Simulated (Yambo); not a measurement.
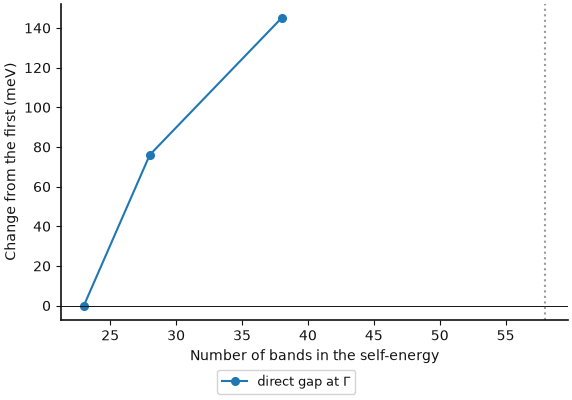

G0W0 gaps of zincblende CdTe, space group F-43m (No. 216), 2 atoms in the primitive cell (cubic a = 6.410 Å) as the number of bands in the self-energy is raised, all else fixed. Method: LDA, PseudoDojo 0.4.1 SR LDA standard, no spin polarisation, no spin-orbit coupling, 4×4×4 k mesh, 1388 eV cutoff, fixed occupations (Yambo 5.3.0).

| number of bands in the self-energy | direct gap at Γ (eV) |
| --- | --- |
| 23 | 1.808 |
| 28 | 1.884 |
| 38 | 1.953 |

**Estimate the values at 58 (dotted line), and the limit.**

Lines in 1/N (N being the number of bands in the self-energy) through the last three points give 2.032 eV for the direct gap at Γ. The run gives 1.973 eV. The same form through the last three runs, this one included, points to 2.06 eV in the limit of this setting, but the form missed the last run by 0.06 eV, so that limit is no better.

The k mesh is coarse (spacing up to 0.42 Å⁻¹), so the values aren't converged. The potentials hold a filled d shell without the s and p states of that shell, which can shift GW and Hartree-Fock gaps by tenths of an eV. Spin-orbit coupling is left out, which matters for Te. The settings that aren't varied aren't converged either.

Timing: 4 timed runs behind this (inputs of 2 atoms) took 17 s to 4.8 min of wall time each, on one thread of Arm Neoverse V1. The hosts were shared with other jobs. The ground-state runs before Yambo's aren't counted.
